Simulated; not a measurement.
**Single-point calculation of C$_{2}$H$_{7}$AlO**

C$_{2}$H$_{7}$AlO, computed with RKS PBE0-D4/def2-TZVPP.

The geometry comes from this level: PBE0-D4/def2-TZVP.

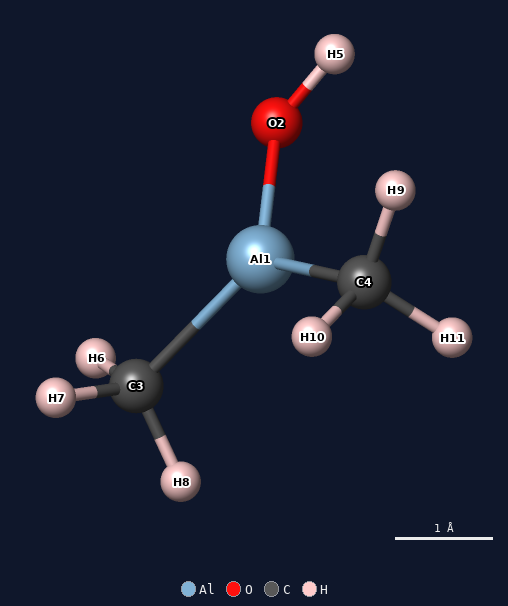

Figure 1. The structure as given in the input (ball-and-stick view, seen at a tilt; atoms are numbered from 1 in the order of the input). Sticks mark near contacts.

## The input
```yaml
crystal:
  periodic: [false, false, false]
  atoms:
    - {symbol: Al, position_ang: [-1.838906, 0.481441, 0.759527]}
    - {symbol: O, position_ang: [-2.029800, -0.979594, -0.097783]}
    - {symbol: C, position_ang: [-1.917830, 2.106892, -0.306195]}
    - {symbol: C, position_ang: [-1.581602, 0.460786, 2.695972]}
    - {symbol: H, position_ang: [-2.003572, -1.836648, 0.323698]}
    - {symbol: H, position_ang: [-2.162297, 1.898153, -1.350116]}
    - {symbol: H, position_ang: [-0.960127, 2.637930, -0.286837]}
    - {symbol: H, position_ang: [-2.665335, 2.804995, 0.084466]}
    - {symbol: H, position_ang: [-1.145033, -0.473888, 3.058190]}
    - {symbol: H, position_ang: [-0.940047, 1.282710, 3.027379]}
    - {symbol: H, position_ang: [-2.541029, 0.586347, 3.210790]}
basis:
  gaussian: {orbitals: def2-TZVPP}
hamiltonian: {xc: pbe0, dispersion: d4}
output: {orbitals: {seedname: orbitals}}
```

Command:
```bash
dft run in.yaml --threads 4 --pin off --events-out ev --progress --plain --max-ram 66560MiB --backend cpu
```

## Output
```
Functional definition: PBE0
  name "PBE0"
  cite "Adamo & Barone, J. Chem. Phys. 110, 6158 (1999) doi:10.1063/1.478522"
  cite "Perdew, Burke & Ernzerhof, Phys. Rev. Lett. 77, 3865 (1996) doi:10.1103/PhysRevLett.77.3865"
  parent pbe
  parameter a = 0.25
  parameter kappa = 0.804
  parameter beta = 0.06672455060314922
  exchange = (1 - a)*pbe_x(kappa = kappa, mu = beta*pi^2/3) + a*exact_x
  correlation = pbe_c(beta = beta)
1224 factors; their error is unknown
mean field evaluation 1: about -10813.0008 eV, gradient 8.8e1 eV
mean field evaluation 2: about -10799.8157 eV, gradient 1.2e2 eV
mean field evaluation 4: about -10828.1508 eV, gradient 4.8e0 eV
mean field evaluation 8: about -10828.2037 eV, gradient 3.7e-2 eV
mean field evaluation 16: about -10828.2116 eV, gradient 6.2e-5 eV
mean field -10828.21156434 eV, -397.9294353639 hartree, gradient 6.2e-5 eV, S^2 0.000000; 0 other end points of the search recorded, 0 dependent functions left out
reference -10828.21159933 eV, -397.9294366501 hartree; 20, 20 occupied and 213, 213 virtual orbitals, 1224 factors
Total energy: -10828.35133980 eV, -397.9345720176 hartree
```

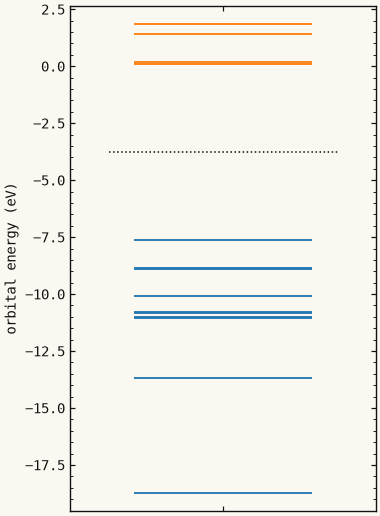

Figure 2. Orbital energies near the frontier; the dotted line parts filled from empty levels, and levels within 0.02 eV of each other stand side by side. Highest filled −7.63 eV, lowest empty 0.10 eV, 7.73 eV apart.

## Key numbers

```json
{"quantity": "outcome", "value": "converged"}
{"quantity": "total energy", "value": "−10828.3513 eV"}
{"quantity": "mean-field energy", "value": "−10828.2116 eV"}
{"quantity": "dispersion energy", "value": "−0.1397 eV"}
{"quantity": "SCF solution under orbital rotations", "value": "stable"}
{"quantity": "HOMO", "value": "−7.63 eV"}
{"quantity": "LUMO", "value": "0.10 eV"}
{"quantity": "hardware", "value": "4 CPU threads, shared host"}
{"quantity": "wall time", "value": "1.4 s (CPU time 5.1 s)"}
{"quantity": "peak memory", "value": "1.5 GiB"}
```

Hardware used: 4 threads of AMD EPYC 7R13. The machine was shared, and the program was a development build.
